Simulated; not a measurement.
## BP (F-43m): V_B-C_P, q = −2

Wanted: the geometry of V_B-C_P at charge −2 in BP (F-43m), and the states that it brings. We take a cell of 54 host atoms with 1 site emptied and C put on another atom's site.

Method: plane-wave PAW DFT, r2SCAN; relaxation and single points of a defect supercell at fixed charge in a uniform background.

In doubt: warnings of the run leave room for a lower electronic state, so energies may not be the lowest and differences between runs may mislead.

**1. The structure**

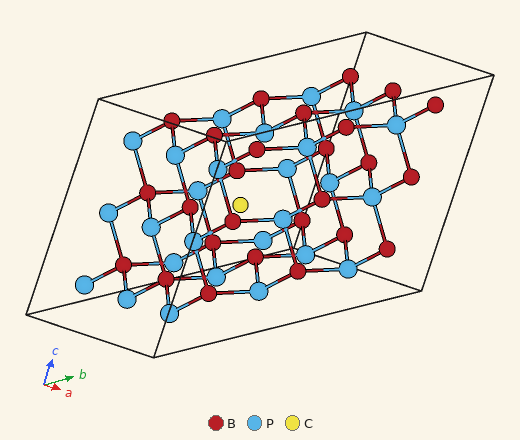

The cell as given, slightly off an axis (boron red, phosphorus blue, carbon yellow).

The cell holds 53 atoms: 26 B, 26 P and 1 C. Its edges and angles: a = 9.623 Å, b = 9.623 Å, c = 9.623 Å, α = 60.0°, β = 60.0°, γ = 60.0°. It derives from BP (space group F-43m). Nearest the centre at fractional (0.625, 0.292, 0.625): C22 at 0.98 Å, P24 at 2.47 Å, P40 at 2.47 Å, P28 at 2.47 Å, B41 at 2.47 Å, B45 at 2.47 Å, B29 at 2.47 Å, B5 at 3.35 Å. The cell carries charge −2.

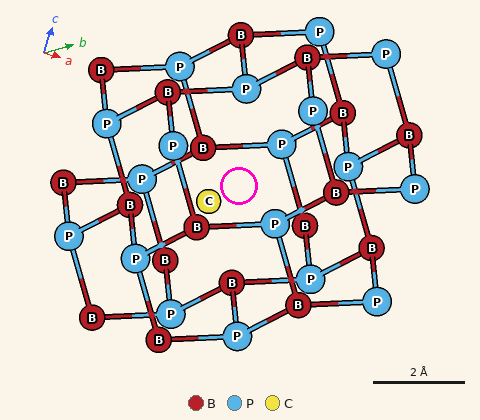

The atoms within 5 Å of the centre. A ring marks the centre wherever it is empty.

As a file:

```xyz
53
Lattice="0.0000 6.8046 6.8046 6.8046 0.0000 6.8046 6.8046 6.8046 0.0000" Properties=species:S:1:pos:R:3 pbc="T T T"
B     0.0000    0.0000    0.0000
P     3.4023    3.4023    3.4023
B     2.2682    2.2682    0.0000
P     5.6705    5.6705    3.4023
B     4.5364    4.5364    0.0000
P     7.9386    7.9386    3.4023
B     2.2682    0.0000    2.2682
P     5.6705    3.4023    5.6705
B     4.5364    2.2682    2.2682
P     7.9386    5.6705    5.6705
B     6.8046    4.5364    2.2682
P    10.2068    7.9386    5.6705
B     4.5364    0.0000    4.5364
P     7.9386    3.4023    7.9386
B     6.8046    2.2682    4.5364
P    10.2068    5.6705    7.9386
B     9.0727    4.5364    4.5364
P    12.4750    7.9386    7.9386
B     0.0000    2.2682    2.2682
P     3.4023    5.6705    5.6705
B     2.2682    4.5364    2.2682
C     5.6705    7.9386    5.6705
B     4.5364    6.8046    2.2682
P     7.9386   10.2068    5.6705
B     2.2682    2.2682    4.5364
P     5.6705    5.6705    7.9386
B     4.5364    4.5364    4.5364
P     7.9386    7.9386    7.9386
B     6.8046    6.8046    4.5364
P    10.2068   10.2068    7.9386
B     4.5364    2.2682    6.8046
P     7.9386    5.6705   10.2068
B     6.8046    4.5364    6.8046
P    10.2068    7.9386   10.2068
B     9.0727    6.8046    6.8046
P    12.4750   10.2068   10.2068
B     0.0000    4.5364    4.5364
P     3.4023    7.9386    7.9386
B     2.2682    6.8046    4.5364
P     5.6705   10.2068    7.9386
B     4.5364    9.0727    4.5364
P     7.9386   12.4750    7.9386
B     2.2682    4.5364    6.8046
P     5.6705    7.9386   10.2068
B     4.5364    6.8046    6.8046
P     7.9386   10.2068   10.2068
P    10.2068   12.4750   10.2068
B     4.5364    4.5364    9.0727
P     7.9386    7.9386   12.4750
B     6.8046    6.8046    9.0727
P    10.2068   10.2068   12.4750
B     9.0727    9.0727    9.0727
P    12.4750   12.4750   12.4750
```

Screening for the image-charge correction: ε∞ = 9.31, ε0 = 9.42, computed on the host (DFPT, PBEsol, on the r2SCAN cell), and a cell off the functional's own equilibrium shifts the ionic part.

The cell's shortest repeat is 9.6 Å.

**2. Relaxing the atoms, r2SCAN**

Random displacements of about 0.05 Å break the site symmetry at the start, so that the relaxation can reach a distorted minimum if there is one. Forces are taken on a 2×2×2 shifted mesh. The cell holds 2 electrons more than the neutral one, with a uniform background that keeps it neutral on the whole.

Input file qm2.relax/input.yaml:

```yaml
crystal:
  lattice:
    - [0.0, 2.26818541, 2.26818541]
    - [2.26818541, 0.0, 2.26818541]
    - [2.26818541, 2.26818541, 0.0]
  atoms:
    - { symbol: B, position: [0.0, 0.0, 0.0] }
    - { symbol: P, position: [0.75, 0.75, 0.75] }
  supercell: [3, 3, 3]
  defects: [{ vacancy: 46 }, { substitution: { at: 21, symbol: C } }]
total_charge: -2
basis:
  ecutwfc: 500
  xc_grid: 2
hamiltonian:
  xc: r2scan
  pseudopotentials: { kind: paw, paw: { folder: soft_1 } }
kpoints:
  mp_grid: { grid: [2, 2, 2], shift: [0.5, 0.5, 0.5] }
scf:
  occupations: { method: fixed }
  max_iter: 100
output:
  forces: true
  charged_corrections:
    epsilon: 9.31
    static_epsilon: 9.42
    defect_position: [0.625, 0.291667, 0.625]
relax:
  f_tol: 0.02
  max_steps: 80
  random_displacement: { amplitude: 0.05, seed: 1900 }
checkpoint:
  write: "../qm2.relax.run"
  compress: false
  write_wavefunctions: true
  write_every: 100000
```

Started as:

```
dft run input.yaml --threads 4 --pin off --max-ram 7536MiB --backend cpu --events-out ev --progress --plain --runs-dir out
```

Numbers of over 12 decimals in the logs are rounded to 6 here.

Output:

```text
[... repeated set-up lines and file paths are left out, and long positions are rounded to six places ...]
Engine: dft, aarch64-unknown-linux-gnu
Pseudopotentials: kind: paw
Pseudopotential: B, paw, valence charge 3, recommended cutoff 500 eV (meta_gga), soft_1/B.paw
Pseudopotential: P, paw, valence charge 5, recommended cutoff 500 eV (meta_gga), soft_1/P.paw
Pseudopotential: C, paw, valence charge 4, recommended cutoff 500 eV (meta_gga), soft_1/C.paw
Functional definition: r2SCAN
  parameter k0 = 0.174
  parameter k1 = 0.065
  parameter a1 = 4.9479
  exchange = r2scan_x(k0 = k0, k1 = k1, a1 = a1)
  correlation = r2scan_c
Crystal: 53 atoms, lattice volume = 630.129 Å³
Basis set: ecut = 500 eV, 16049 PW (Γ), exchange–correlation on 144×144×144 points (8 copies of the dense FFT grid, shifted against one another)
Bands: 160, of which v1, the nominal top of the filled ones, is band 107 counted from 1 (106 counted from 0)
Symmetry: 1 space group operations
k-points: 4 of 8 (time reversal used)
Non-local potential: B, projectors of the file, l = 0: 2, l = 1: 2, l = 2: 1
Non-local potential: P, projectors of the file, l = 0: 2, l = 1: 2, l = 2: 1
Non-local potential: C, projectors of the file, l = 0: 2, l = 1: 2, l = 2: 1
PAW form: soft (Blöchl's): semilocal exchange-correlation on the pseudo side does not see the compensation charge
PAW frozen core: B, regenerated for the run's functional (the file was generated under x = pbe(κ = 0.804, μ = 0.219515), c = pbe(β = 0.066725))
PAW frozen core: P, regenerated for the run's functional (the file was generated under x = pbe(κ = 0.804, μ = 0.219515), c = pbe(β = 0.066725))
PAW frozen core: C, regenerated for the run's functional (the file was generated under x = pbe(κ = 0.804, μ = 0.219515), c = pbe(β = 0.066725))
PAW one-centre angular grid: B, 302 points (default); XC on 223 of its mesh's 2233 points in the sphere
PAW one-centre angular grid: P, 302 points (default); XC on 160 Gauss nodes
PAW one-centre angular grid: C, 302 points (default); XC on 219 of its mesh's 2255 points in the sphere
Initial density: superposition of atomic densities (chi_scale 0.1, normalization cell, long waves kept (reshape's long-wave potential 0.10 eV rms))
Initial wavefunctions: pseudopotential atomic-orbital guess
Functional: x = r2scan, c = r2scan; τ floored in thin density (d = 2e-4 eV/Å³)
SCF iter   1: F=—  HF=-24067.493579 eV  |F-HF|=—  |Δ(HF+E_count)|=         —  Δρ=8.30e-2  dr2=4.69e1  dr2_τ=5.55e0  ethr=3.10e-3  ⟨swp⟩=5.5  Hψ=2435  notcnv=0  defer=199
preconditioner: auto → Resta (q_TF=auto, 2.279 Å⁻¹)  ε∞=4.5  [insulator: Δε(μ)=0.057 eV  Ē_g=11.538 eV  n_scr=136 (ndim 8)  ℏωp=21.6 eV  f_vac=0.000  ε∞_Penn≈4.5]
SCF iter   2: F=—  HF=-24059.156597 eV  |F-HF|=—  |Δ(HF+E_count)|=    8.34e0  Δρ=4.12e-2  dr2=1.03e1  dr2_τ=2.30e-1  ethr=3.10e-3  ⟨swp⟩=3.0  Hψ=1129  notcnv=0  defer=203
SCF iter   3: F=—  HF=-24058.457258 eV  |F-HF|=—  |Δ(HF+E_count)|=   6.99e-1  Δρ=1.77e-2  dr2=3.83e0  dr2_τ=1.44e-1  ethr=3.10e-3  ⟨swp⟩=3.0  Hψ=800  notcnv=0  defer=199
SCF iter   4: F=—  HF=-24058.580218 eV  |F-HF|=—  |Δ(HF+E_count)|=   1.23e-1  Δρ=1.89e-2  dr2=5.06e0  dr2_τ=1.81e-1  ethr=1.79e-3  ⟨swp⟩=3.0  Hψ=1008  notcnv=0  defer=204
SCF iter   5: F=—  HF=-24058.203233 eV  |F-HF|=—  |Δ(HF+E_count)|=   3.77e-1  Δρ=3.69e-3  dr2=2.07e-1  dr2_τ=3.49e-3  ethr=1.79e-3  ⟨swp⟩=2.2  Hψ=537  notcnv=0  defer=190
SCF iter   6: F=—  HF=-24058.201170 eV  |F-HF|=—  |Δ(HF+E_count)|=   2.06e-3  Δρ=1.60e-3  dr2=2.88e-2  dr2_τ=1.23e-3  ethr=9.66e-5  ⟨swp⟩=3.0  Hψ=619  notcnv=0  defer=204
SCF iter   7: F=—  HF=-24058.201859 eV  |F-HF|=—  |Δ(HF+E_count)|=   6.89e-4  Δρ=6.81e-4  dr2=4.52e-3  dr2_τ=6.52e-5  ethr=1.34e-5  ⟨swp⟩=2.0  Hψ=531  notcnv=0  defer=204
SCF iter   8: F=—  HF=-24058.202766 eV  |F-HF|=—  |Δ(HF+E_count)|=   9.06e-4  Δρ=6.55e-4  dr2=7.12e-3  dr2_τ=1.17e-4  ethr=2.11e-6  ⟨swp⟩=3.0  Hψ=1062  notcnv=0  defer=204
SCF iter   9: F=—  HF=-24058.202338 eV  |F-HF|=—  |Δ(HF+E_count)|=   4.28e-4  Δρ=2.66e-4  dr2=1.05e-3  dr2_τ=5.54e-6  ethr=2.11e-6  ⟨swp⟩=2.0  Hψ=463  notcnv=0  defer=204
SCF iter  10: F=—  HF=-24058.202284 eV  |F-HF|=—  |Δ(HF+E_count)|=   5.39e-5  Δρ=4.44e-5  dr2=2.71e-5  dr2_τ=3.27e-7  ethr=4.91e-7  ⟨swp⟩=2.0  Hψ=466  notcnv=0  defer=204
SCF iter  11: F=-24058.202284 eV  HF=-24058.202285 eV  |F-HF|=1.02e-6  |Δ(HF+E_count)|=   7.92e-7  Δρ=9.92e-6  dr2=1.41e-6  dr2_τ=2.16e-8  ethr=4.67e-9  ⟨swp⟩=5.5  Hψ=2012  notcnv=0
SCF 1 converged in 11 iterations: F = -24058.202284 eV  dr2 = 1.41e-6
  greatest PAW one-centre occupation: 0.776 electrons in one spin orbital (limit 2), on the P atom at site 39 (counted from 0), in its partial waves of l = 0
relax step   1: F+E_penalty+E_count = -24058.20228369 eV  Δ(F+E_penalty+E_count) = +0.000e0 eV  max|allowed force component| = 2.173e0 eV/Å  Δτ_max = 0.0000 Å  (11 SCF iters, dr2 threshold 1.00e-5 eV, accepted)
[... the SCF cycles and remarks between the steps are left out from here to the last step ...]
relax step   2: F+E_penalty+E_count = -24060.65520495 eV  Δ(F+E_penalty+E_count) = -2.453e0 eV  max|allowed force component| = 1.580e0 eV/Å  Δτ_max = 0.1988 Å  (8 SCF iters, dr2 threshold 1.00e-4 eV, accepted)
relax step   3: F+E_penalty+E_count = -24061.65935623 eV  Δ(F+E_penalty+E_count) = -1.004e0 eV  max|allowed force component| = 7.229e-1 eV/Å  Δτ_max = 0.2000 Å  (7 SCF iters, dr2 threshold 1.00e-4 eV, accepted)
relax step   4: F+E_penalty+E_count = -24061.71391802 eV  Δ(F+E_penalty+E_count) = -5.456e-2 eV  max|allowed force component| = 3.560e-1 eV/Å  Δτ_max = 0.0623 Å  (19 SCF iters, dr2 threshold 1.00e-4 eV, accepted)
relax step   5: F+E_penalty+E_count = -24061.73574580 eV  Δ(F+E_penalty+E_count) = -2.183e-2 eV  max|allowed force component| = 6.761e-2 eV/Å  Δτ_max = 0.0555 Å  (15 SCF iters, dr2 threshold 2.65e-5 eV, accepted)
relax step   6: F+E_penalty+E_count = -24061.73640408 eV  Δ(F+E_penalty+E_count) = -6.583e-4 eV  max|allowed force component| = 1.189e-2 eV/Å  Δτ_max = 0.0089 Å  (21 SCF iters, accepted)
relax step   7: F+E_penalty+E_count = -24061.73645792 eV  Δ(F+E_penalty+E_count) = -5.384e-5 eV  max|allowed force component| = 7.578e-3 eV/Å  Δτ_max = 0.0009 Å  (22 SCF iters, accepted)
relax step   8: F+E_penalty+E_count = -24061.73650867 eV  Δ(F+E_penalty+E_count) = -5.075e-5 eV  max|allowed force component| = 5.341e-3 eV/Å  Δτ_max = 0.0019 Å  (20 SCF iters, accepted)
relax step   9: F+E_penalty+E_count = -24061.73654796 eV  Δ(F+E_penalty+E_count) = -3.929e-5 eV  max|allowed force component| = 5.391e-3 eV/Å  Δτ_max = 0.0022 Å  (18 SCF iters, accepted)
[...]
SCF iter  11: F=—  HF=-24061.736790 eV  |F-HF|=—  |Δ(HF+E_count)|=   9.58e-5  Δρ=8.33e-5  dr2=1.14e-4  dr2_τ=7.03e-7  ethr=1.69e-7  ⟨swp⟩=2.0  Hψ=505  notcnv=0  defer=200
SCF iter  12: F=—  HF=-24061.736786 eV  |F-HF|=—  |Δ(HF+E_count)|=   4.01e-6  Δρ=1.18e-4  dr2=2.20e-4  dr2_τ=1.77e-6  ethr=5.33e-8  ⟨swp⟩=2.0  Hψ=623  notcnv=0  defer=200
SCF iter  13: F=—  HF=-24061.736767 eV  |F-HF|=—  |Δ(HF+E_count)|=   1.84e-5  Δρ=1.13e-4  dr2=2.00e-4  dr2_τ=6.77e-7  ethr=5.33e-8  ⟨swp⟩=1.0  Hψ=459  notcnv=0  defer=201
SCF iter  14: F=—  HF=-24061.736772 eV  |F-HF|=—  |Δ(HF+E_count)|=   5.05e-6  Δρ=8.88e-5  dr2=1.29e-4  dr2_τ=1.49e-6  ethr=5.33e-8  ⟨swp⟩=1.2  Hψ=460  notcnv=0  defer=201
SCF iter  15: F=—  HF=-24061.736774 eV  |F-HF|=—  |Δ(HF+E_count)|=   1.63e-6  Δρ=1.05e-4  dr2=1.80e-4  dr2_τ=6.34e-7  ethr=5.33e-8  ⟨swp⟩=1.0  Hψ=459  notcnv=0  defer=202
SCF iter  16: F=—  HF=-24061.736772 eV  |F-HF|=—  |Δ(HF+E_count)|=   1.59e-6  Δρ=2.00e-5  dr2=6.09e-6  dr2_τ=2.17e-7  ethr=5.33e-8  ⟨swp⟩=1.5  Hψ=461  notcnv=0  defer=202
SCF iter  17: F=—  HF=-24061.736561 eV  |F-HF|=—  |Δ(HF+E_count)|=   2.11e-4  Δρ=7.32e-5  dr2=8.58e-5  dr2_τ=5.74e-7  ethr=2.85e-9  ⟨swp⟩=2.0  Hψ=812  notcnv=0  defer=202
SCF iter  18: F=—  HF=-24061.736561 eV  |F-HF|=—  |Δ(HF+E_count)|=   2.08e-7  Δρ=6.58e-5  dr2=6.93e-5  dr2_τ=2.72e-7  ethr=2.85e-9  ⟨swp⟩=1.5  Hψ=461  notcnv=0  defer=202
SCF iter  19: F=—  HF=-24061.736560 eV  |F-HF|=—  |Δ(HF+E_count)|=   5.53e-7  Δρ=8.81e-6  dr2=1.24e-6  dr2_τ=2.68e-9  ethr=2.85e-9  ⟨swp⟩=1.0  Hψ=459  notcnv=0  defer=202
SCF iter  20: F=—  HF=-24061.736560 eV  |F-HF|=—  |Δ(HF+E_count)|=   2.49e-8  Δρ=9.42e-6  dr2=1.42e-6  dr2_τ=1.27e-8  ethr=5.77e-10  ⟨swp⟩=1.2  Hψ=461  notcnv=0  defer=202
SCF iter  21: F=—  HF=-24061.736560 eV  |F-HF|=—  |Δ(HF+E_count)|=   3.93e-9  Δρ=1.14e-5  dr2=2.09e-6  dr2_τ=8.45e-9  ethr=5.77e-10  ⟨swp⟩=1.0  Hψ=459  notcnv=0  defer=202
SCF iter  22: F=-24061.736560 eV  HF=-24061.736560 eV  |F-HF|=5.08e-8  |Δ(HF+E_count)|=   1.65e-8  Δρ=1.98e-6  dr2=6.30e-8  dr2_τ=1.42e-10  ethr=4.67e-11  ⟨swp⟩=3.0  Hψ=1713  notcnv=0
The SCF converged. Along the directions that its mixing steps explored, a Ritz value of the dielectric operator 1 − χ₀K read negative at each of the last 4 readings (its real part and the size of its imaginary part sum to between -110 and -44).
SCF 10 converged in 22 iterations: F = -24061.736560 eV  dr2 = 6.30e-8
relax step  10: F+E_penalty+E_count = -24061.73656043 eV  Δ(F+E_penalty+E_count) = -1.247e-5 eV  max|allowed force component| = 4.084e-3 eV/Å  Δτ_max = 0.0026 Å  (22 SCF iters, accepted)
NSCF: frozen V_eff on 4 k-points
the band table was solved once a step of the walk had ended and its energy, with any forces and stress, was formed, with the checks that follow a solve (3971 applications of the Hamiltonian). They found nothing against the state; [...]
iter 1 solved again at ethr=2.82e-11 eV; its pass at ethr=3.10e-3 eV (dr2=6.04e-8 eV) is discarded
SCF iter   1: F=—  HF=-24061.736560 eV  |F-HF|=—  |Δ(HF+E_count)|=         —  Δρ=1.98e-6  dr2=6.28e-8  dr2_τ=1.42e-10  ethr=2.82e-11  ⟨swp⟩=1.0  Hψ=1776  notcnv=0
SCF iter   2: F=—  HF=-24061.736561 eV  |F-HF|=—  |Δ(HF+E_count)|=   1.87e-7  Δρ=3.69e-5  dr2=2.20e-5  dr2_τ=1.82e-7  ethr=2.82e-11  ⟨swp⟩=5.0  Hψ=1587  notcnv=0  recentre
SCF iter   3: F=-24061.736560 eV  HF=-24061.736560 eV  |F-HF|=7.60e-8  |Δ(HF+E_count)|=   1.86e-7  Δρ=2.43e-6  dr2=9.52e-8  dr2_τ=7.33e-10  ethr=2.82e-11  ⟨swp⟩=3.0  Hψ=1727  notcnv=0
SCF 11 converged in 3 iterations: F = -24061.736560 eV  dr2 = 9.52e-8
NSCF: frozen V_eff on 4 k-points
the band table was solved once a step of the walk had ended and its energy, with any forces and stress, was formed, with the checks that follow a solve (2443 applications of the Hamiltonian). They found nothing against the state; [...]
SCF converged after 3 iterations
Free energy (F): -24061.736560 eV
Harris-Foulkes:  -24061.736560 eV  (|F-HF|=7.60e-8)
Internal energy: -24061.736560 eV  (E = F + TS)
E sigma→0 (E₀):  -24061.736560 eV
Fermi energy:    9.898338 eV
--- Per-component energies (eV) ---
  E_band       = 453.053534
  E_kinetic    = 3235.560070
  E_local      = -1797.332252  (includes V_loc(G=0)·N_el)
  E_nonlocal   = 1040.596206
  E_hartree    = 515.025843
  E_xc         = -2697.374693
  E_vxc        = -2914.831807  (∫ρ·V_xc dr)
  E_paw        = -16888.510612  (= ΣΔE_a)
  E_vpaw       = -274.268557  (= ΣTr[D̂ρ^β])
  E_aug_tail   = 0.000008  (compensation charges beyond the density's cutoff)
  E_vtau       = 133.278155  (kinetic-family band-sum trace: ∫τ·v_τ [+ j·A + Jᵃ·Aᵃ] dr)
  E_ewald      = -7466.834959
  E_core_change = -2.866170  (= ΣΔE_core)
  E_smearing   = -0.000000  (= −TS)
  E_closure    = 0.000000  (closes the sum)
  E_deformation_potential = -31.677941  (in the stress; not in F)
  Σ components = -24061.736560   (vs F -24061.736560, Δ=0.00e0)
--- Forces (eV/Å), atoms counted from 1 ---
  atom   1  B     -0.00015949    -0.00013350     0.00016265
  atom   2  P     -0.00002112    -0.00172651     0.00017307
  [... 2 atoms left out ...]
  atom   5  B     -0.00012610    -0.00052963    -0.00072139
  [... 16 atoms left out ...]
  atom  22  C     -0.00277878    -0.00031240     0.00399851
  [... 1 atom left out ...]
  atom  24  P      0.00009649    -0.00170470    -0.00075542
  [... 3 atoms left out ...]
  atom  28  P     -0.00077867    -0.00081427    -0.00187874
  atom  29  B      0.00150453    -0.00143421    -0.00204665
  [... 7 atoms left out ...]
  atom  37  B     -0.00131870    -0.00029024    -0.00042893
  [... 2 atoms left out ...]
  atom  40  P     -0.00074476    -0.00171720    -0.00115305
  atom  41  B      0.00017330     0.00073420    -0.00097187
  [... 3 atoms left out ...]
  atom  45  B      0.00194101     0.00152290    -0.00099473
  [... 5 atoms left out ...]
  atom  51  P      0.00134632     0.00052016     0.00019437
  [... 2 atoms left out ...]
  max |Σ_I F_I| component: 4.59e-3 eV/Å
--- Charged-cell corrections in eV (Makov–Payne, q = -2.000 e, ε = 9.420) ---
  F (periodic)     = -24061.736560  (uncorrected; the corrections below are reported, never added to it)
  E_corr1          = +1.029977  (monopole, q²α_M/2εL)
  F Makov-Payne    = -24060.706584  (F + E_corr1; no measured alignment; for a localised charge, not one spread in a band: unchecked)
  no potential alignment in this run, which stands beside a crystal: run the host's input off dft write-host-input, and read the two finished runs by dft place-levels (neither reads a slab, a wire or a sheet, whose cell leaves a vacuum)
--- Band table (eV) ---
  k-point 0: bands = ["-7.2505", "-6.2186", "-5.6325", "-5.5726", [... 152 left out ...] "15.2627", "15.3128", "15.3171", "15.6109"]
  k-point 1: bands = ["-6.9187", "-6.5733", "-6.2088", "-5.8680", [... 152 left out ...] "15.2264", "15.2382", "15.3284", "15.3868"]
  [... further k-points left out ...]
--- Relaxed structure (10 steps of the walk, 10 accepted, 0 SCFs on fresh bases) ---
  F+E_penalty+E_count = -24061.73656043 eV   max|allowed force component| = 4.084e-3 eV/Å
  atoms:
    - { symbol: B, position: [0.000211, 0.000597, 0.000234] }
    - { symbol: P, position: [0.248957, 0.250607, 0.249299] }
    [... 2 atoms left out ...]
    - { symbol: B, position: [0.002107, 0.002879, 0.664923] }
    [... 16 atoms left out ...]
    - { symbol: C, position: [0.565087, 0.231663, 0.564417] }
    [... 1 atom left out ...]
    - { symbol: P, position: [0.587086, 0.253481, 0.911608] }
    [... 3 atoms left out ...]
    - { symbol: P, position: [0.583627, 0.579390, 0.587983] }
    - { symbol: B, position: [0.363912, 0.320830, 0.653471] }
    [... 7 atoms left out ...]
    - { symbol: B, position: [0.665702, 0.004825, -0.000860] }
    [... 2 atoms left out ...]
    - { symbol: P, position: [0.912840, 0.250125, 0.588085] }
    - { symbol: B, position: [0.654268, 0.030467, 0.653474] }
    [... 3 atoms left out ...]
    - { symbol: B, position: [0.653902, 0.320471, 0.362993] }
    [... 5 atoms left out ...]
    - { symbol: P, position: [0.912733, 0.923028, 0.583037] }
    [... 2 atoms left out ...]
```

It took 5 min on 4 threads of Arm Neoverse V2, shared host; peak memory 2.9 GiB.

[end of part 1 of 2]

[Logs are printed without paths, hosts, clocks, repeated set-up lines and the standing remarks that a program may print on its own settings, such as how far it seeks lower states.]

[Hosts, paths, dates, database ids (printed as entryN), source tags and the programs' standing remarks are cut or masked in the printed files.]

[A defect's name tells the site on which it was built; relaxed atoms can leave that site.]

[For some hosts the program warned that the k-mesh of the response run may be too coarse for force constants and the static dielectric constant; such warnings are not shown here.]
